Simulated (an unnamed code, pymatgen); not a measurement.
# Which functional gets the lattice constants of HfO₂ right?

HfO₂ in the monoclinic space group P2₁/c; a = 5.118 Å, b = 5.186 Å, c = 5.284 Å and β = 99.4°, as measured (Journal of Solid State Chemistry 179, 512 (2006)). The cell and the atoms were relaxed at zero pressure with three functionals in the unnamed code.

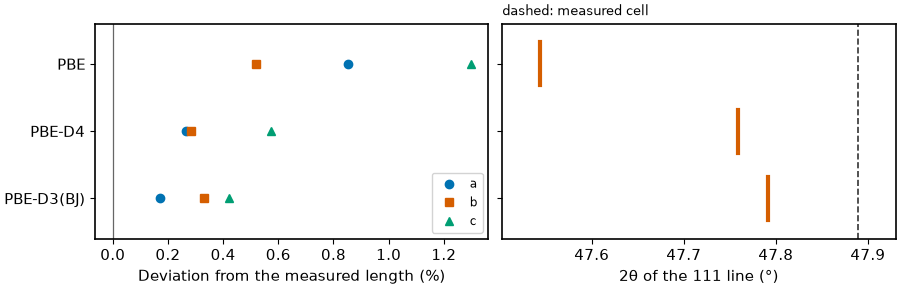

The volume deviates by +0.9 % with PBE-D3(BJ), the smallest cell, to +2.6 % with PBE, the largest. The dispersion correction in PBE-D3(BJ) makes the cell's volume 1.7 % smaller than with PBE alone. In a powder pattern that matters: with Cr Kα radiation (2.2910 Å) the (111) line stands at 47.89° for the measured cell and between 47.54° and 47.79° for the computed ones. The computed cells leave out thermal expansion and zero-point motion, which usually make a real cell slightly larger; the temperature of the measurement isn't recorded.

```
functional  a (Å)  b (Å)  c (Å)  volume (%)
  measured  5.118  5.186  5.284            
PBE-D3(BJ)  5.127  5.203  5.306        +0.9
    PBE-D4  5.132  5.200  5.314        +1.1
       PBE  5.162  5.213  5.353        +2.6
```

Measured cost of the runs behind these results (HfO2), all on 4 threads of Intel Xeon Platinum 8375C at 2.90GHz (Ice Lake), shared host:

| program | run | level | atoms | k-mesh | cutoff | wall time |
| --- | --- | --- | --- | --- | --- | --- |
| pymatgen | X-ray powder pattern | – | – | – | – | 2 s |
| unnamed code | cell relaxation | PBE | 12 | 5×5×5 | 420 eV | 52 s |
| unnamed code | cell relaxation | PBE-D3(BJ) | 12 | 5×5×5 | 420 eV | 51 s |
| unnamed code | cell relaxation | PBE-D4 | 12 | 5×5×5 | 420 eV | 55 s |
